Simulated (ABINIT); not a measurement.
**HfPbO$_{3}$: optical-spectrum calculation (part 1 of 2)**

HfPbO$_{3}$ (5 atoms in the cell), computed with Kohn-Sham DFT of a periodic cell, PBEsol, PseudoDojo NC SR PBEsol v0.4.1 standard, no spin polarisation (ABINIT 10.8.3).

The structure derives from a Materials Project entry.

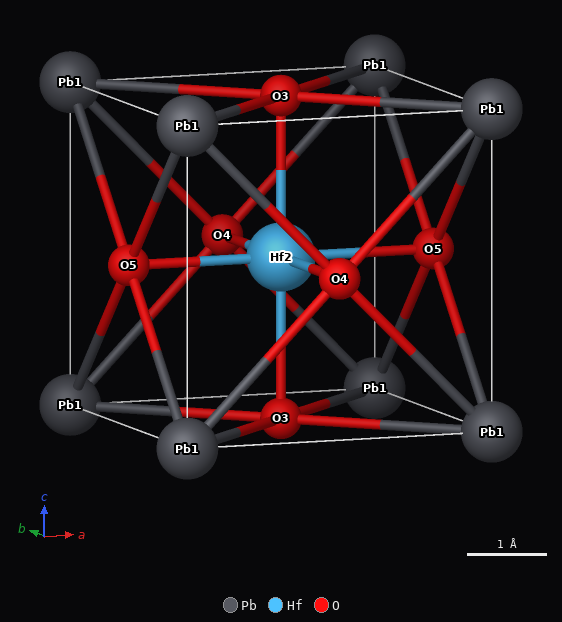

Figure 1. The structure as given in the input (ball-and-stick view of the cell of the calculation, seen slightly off an axis; atoms are numbered from 1 in the order of the input). An atom can appear more than once, as a periodic image.

The input
```
ndtset 3

pp_dirpath "./"
pseudos "Pb.upf, Hf.upf, O.upf"

acell 3*1.0 Angstrom
rprim
     4.1554810000     0.0000000000     0.0000000000
     0.0000000000     4.1554810000     0.0000000000
     0.0000000000     0.0000000000     4.1554810000
ntypat 3
znucl 82 72 8
natom 5
typat 1 2 3 3 3
xred
            0.0            0.0            0.0
            1/2            1/2            1/2
            1/2            1/2            0.0
            1/2            0.0            1/2
            0.0            1/2            1/2

ecut 979.609905 eV

ngkpt 8 8 8
nshiftk 1
shiftk 0.5 0.5 0.5
istwfk *1

ixc -116133

occopt 1

nstep 80
diemac 6.0

iomode 3
prteig 0
prtebands 0

nband1 22
tolvrs1 1.0e-12
prtden1 1
prtwf1 0
kptopt1 1

iscf2 -2
getden2 1
nband2 32
nbdbuf2 4
tolwfr2 1.0e-12
nstep2 120
prtden2 0
kptopt2 1

optdriver3 8
wfk_task3 "wfk_optics_fullbz"
getwfk3 2
nband3 28
kptopt3 1
prtevk3 1
inclvkb3 2
```

File optic.abi
```
&FILES
 ddkfile_1 = 'runo_DS3_1_EVK.nc',
 ddkfile_2 = 'runo_DS3_2_EVK.nc',
 ddkfile_3 = 'runo_DS3_3_EVK.nc',
 wfkfile = 'runo_DS3_WFK.nc'
/
&PARAMETERS
 broadening = 0.007350,
 domega = 0.002,
 maxomega = 0.8,
 scissor = 0.000000,
 tolerance = 0.002
/
&COMPUTATIONS
 num_lin_comp = 1,
 lin_comp = 11,
 num_nonlin_comp = 0
/
```

Launched with:
```bash
abinit run.abi > log 2>&1
optic optic.abi > optic.log 2>&1
```

The program's output
```
.Version 10.8.3 of ABINIT
 DATASET    1 : space group Pm -3 m (#221); Bravais cP (primitive cubic)
================================================================================
 Values of the parameters that define the memory need for DATASET  1.
     intxc =       0    ionmov =       0      iscf =       7    lmnmax =       8
     lnmax =       8     mgfft =      45  mpssoang =       4    mqgrid =    3001
     natom =       5  nloc_mem =       1    nspden =       1   nspinor =       1
    nsppol =       1      nsym =      48    n1xccc =    2501    ntypat =       3
    occopt =       1   xclevel =       2
       mpw =        5010          nfft =       91125          nkpt =          20
================================================================================
================================================================================

 DATASET    2 : space group Pm -3 m (#221); Bravais cP (primitive cubic)
================================================================================
 Values of the parameters that define the memory need for DATASET  2.
     intxc =       0    ionmov =       0      iscf =      -2    lmnmax =       8
     lnmax =       8     mgfft =      45  mpssoang =       4    mqgrid =    3001
     natom =       5  nloc_mem =       1    nspden =       1   nspinor =       1
    nsppol =       1      nsym =      48    n1xccc =    2501    ntypat =       3
    occopt =       1   xclevel =       2
       mpw =        5010          nfft =       91125          nkpt =          20
================================================================================
================================================================================

 DATASET    3 : space group Pm -3 m (#221); Bravais cP (primitive cubic)
================================================================================
 Values of the parameters that define the memory need for DATASET  3.
     intxc =       0    ionmov =       0      iscf =       7    lmnmax =       8
     lnmax =       8     mgfft =      45  mpssoang =       4    mqgrid =    3001
     natom =       5  nloc_mem =       1    nspden =       1   nspinor =       1
    nsppol =       1      nsym =      48    n1xccc =    2501    ntypat =       3
    occopt =       1   xclevel =       2
       mpw =        5010          nfft =       91125          nkpt =          20
================================================================================
================================================================================

--------------------------------------------------------------------------------
------------- Echo of variables that govern the present computation ------------
--------------------------------------------------------------------------------
 -outvars: echo values of preprocessed input variables --------
            acell      1.8897261259E+00  1.8897261259E+00  1.8897261259E+00 Bohr
              amu      2.07200000E+02  1.78490000E+02  1.59994000E+01
           diemac      6.00000000E+00
             ecut      3.60000000E+01 Hartree
           getden1          0
           getden2          1
           getden3          0
           getwfk1          0
           getwfk2          0
           getwfk3          2
             iscf1          7
             iscf2         -2
             iscf3          7
              ixc     -116133
           jdtset        1    2    3
         kptrlatt        8    0    0      0    8    0      0    0    8
          kptrlen      6.28217681E+01
            natom           5
            nband1         22
            nband2         32
            nband3         28
           nbdbuf1          0
           nbdbuf2          4
           nbdbuf3          0
           ndtset           3
            ngfft          45      45      45
             nkpt          20
            nstep1         80
            nstep2        120
            nstep3         80
             nsym          48
           ntypat           3
        optdriver1          0
        optdriver2          0
        optdriver3          8
           prtden1          1
           prtden2          0
           prtden3          1
        prtebands           0
           prteig           0
           prtevk1          0
           prtevk2          0
           prtevk3          1
            prtwf1          0
            prtwf2          1
            prtwf3          1
            rprim      4.1554810000E+00  0.0000000000E+00  0.0000000000E+00
                       0.0000000000E+00  4.1554810000E+00  0.0000000000E+00
                       0.0000000000E+00  0.0000000000E+00  4.1554810000E+00
           shiftk      5.00000000E-01  5.00000000E-01  5.00000000E-01
          spgroup         221
           tolvrs1     1.00000000E-12
           tolvrs2     0.00000000E+00
           tolvrs3     0.00000000E+00
           tolwfr1     0.00000000E+00
           tolwfr2     1.00000000E-12
           tolwfr3     0.00000000E+00
            typat      1  2  3  3  3
         wfk_task1          0
         wfk_task2          0
         wfk_task3          7
           xangst      0.0000000000E+00  0.0000000000E+00  0.0000000000E+00
                       2.0777405000E+00  2.0777405000E+00  2.0777405000E+00
                       2.0777405000E+00  2.0777405000E+00  0.0000000000E+00
                       2.0777405000E+00  0.0000000000E+00  2.0777405000E+00
                       0.0000000000E+00  2.0777405000E+00  2.0777405000E+00
            xcart      0.0000000000E+00  0.0000000000E+00  0.0000000000E+00
                       3.9263605057E+00  3.9263605057E+00  3.9263605057E+00
                       3.9263605057E+00  3.9263605057E+00  0.0000000000E+00
                       3.9263605057E+00  0.0000000000E+00  3.9263605057E+00
                       0.0000000000E+00  3.9263605057E+00  3.9263605057E+00
             xred      0.0000000000E+00  0.0000000000E+00  0.0000000000E+00
                       5.0000000000E-01  5.0000000000E-01  5.0000000000E-01
                       5.0000000000E-01  5.0000000000E-01  0.0000000000E+00
                       5.0000000000E-01  0.0000000000E+00  5.0000000000E-01
                       0.0000000000E+00  5.0000000000E-01  5.0000000000E-01
            znucl       82.00000   72.00000    8.00000

================================================================================

 chkinp: Checking input parameters for consistency, jdtset=   1.

 chkinp: Checking input parameters for consistency, jdtset=   2.

 chkinp: Checking input parameters for consistency, jdtset=   3.

================================================================================
== DATASET  1 ==================================================================

--- !DatasetInfo
iteration_state: {dtset: 1, }
dimensions: {natom: 5, nkpt: 20, mband: 22, nsppol: 1, nspinor: 1, nspden: 1, mpw: 5010, }
cutoff_energies: {ecut:  36.0, pawecutdg:  -1.0, }
electrons: {nelect:   4.40000000E+01, charge:   0.00000000E+00, occopt:   1.00000000E+00, tsmear:   1.00000000E-02, }
meta: {optdriver: 0, ionmov: 0, optcell: 0, iscf: 7, paral_kgb: 0, }
...

 Real(R)+Recip(G) space primitive vectors, cartesian coordinates (Bohr,Bohr^-1):
 R(1)=  7.8527210  0.0000000  0.0000000  G(1)=  0.1273444  0.0000000  0.0000000
 R(2)=  0.0000000  7.8527210  0.0000000  G(2)=  0.0000000  0.1273444  0.0000000
 R(3)=  0.0000000  0.0000000  7.8527210  G(3)=  0.0000000  0.0000000  0.1273444
 Unit cell volume ucvol=  4.8423983E+02 bohr^3
 Angles (23,13,12)=  9.00000000E+01  9.00000000E+01  9.00000000E+01 degrees

 getcut: wavevector=  0.0000  0.0000  0.0000  ngfft=  45  45  45
         ecut(hartree)=     36.000   => boxcut(ratio)=   2.07451

--- Pseudopotential description ------------------------------------------------
- pspini: atom type   1  psp file is ./Pb.upf
  82.00000  14.00000  180301                  znucl, zion, pspdat
12 -116133 2 -1 1678                          pspcod,pspxc,lmax,lloc,mmax
     nproj     2     2     2     0

- pspini: atom type   2  psp file is ./Hf.upf
  72.00000  12.00000  180301                  znucl, zion, pspdat
12 -116133 3 -1 1656                          pspcod,pspxc,lmax,lloc,mmax
     nproj     2     2     2     2

- pspini: atom type   3  psp file is ./O.upf
   8.00000   6.00000  180301                  znucl, zion, pspdat
12 -116133 2 -1 936                           pspcod,pspxc,lmax,lloc,mmax
     nproj     2     2     1     0

   3.74021381E+03                                ecore*ucvol(ha*bohr**3)
--------------------------------------------------------------------------------

================================================================================

--- !BeginCycle
iteration_state: {dtset: 1, }
solver: {iscf: 7, nstep: 80, nline: 4, wfoptalg: 0, }
tolerances: {tolvrs: 1.00E-12, }
...

     iter   Etot(hartree)      deltaE(h)  residm     vres2
 ETOT  1  -175.22762870004    -1.752E+02 2.425E-01 3.566E+02
 ETOT  2  -176.29929819675    -1.072E+00 1.384E-01 8.737E+01
 ETOT  3  -176.32060784373    -2.131E-02 7.303E-03 3.464E+01
 ETOT  4  -176.29078823169     2.982E-02 1.273E-03 1.538E+02
 ETOT  5  -176.32985139068    -3.906E-02 8.148E-04 1.725E+00
 ETOT  6  -176.33034901179    -4.976E-04 1.848E-05 1.077E-01
 ETOT  7  -176.33037593358    -2.692E-05 1.697E-06 1.063E-02
 ETOT  8  -176.33037807006    -2.136E-06 1.890E-07 2.795E-03
 ETOT  9  -176.33037869876    -6.287E-07 3.475E-08 4.074E-05
 ETOT 10  -176.33037871855    -1.979E-08 7.408E-09 3.755E-07
 ETOT 11  -176.33037871971    -1.157E-09 8.307E-10 4.140E-07
 ETOT 12  -176.33037871997    -2.589E-10 1.908E-10 5.243E-08
 ETOT 13  -176.33037871999    -2.314E-11 2.284E-11 1.078E-08
 ETOT 14  -176.33037872001    -1.577E-11 5.035E-12 1.026E-10
 ETOT 15  -176.33037872000     8.839E-12 6.588E-13 1.201E-10
 ETOT 16  -176.33037872000    -3.553E-12 1.366E-13 6.546E-14

 At SCF step   16       vres2   =  6.55E-14 < tolvrs=  1.00E-12 =>converged.

 Cartesian components of stress tensor (hartree/bohr^3)
  sigma(1 1)=  2.23486179E-04  sigma(3 2)=  0.00000000E+00
  sigma(2 2)=  2.23486179E-04  sigma(3 1)=  0.00000000E+00
  sigma(3 3)=  2.23486179E-04  sigma(2 1)=  0.00000000E+00
```
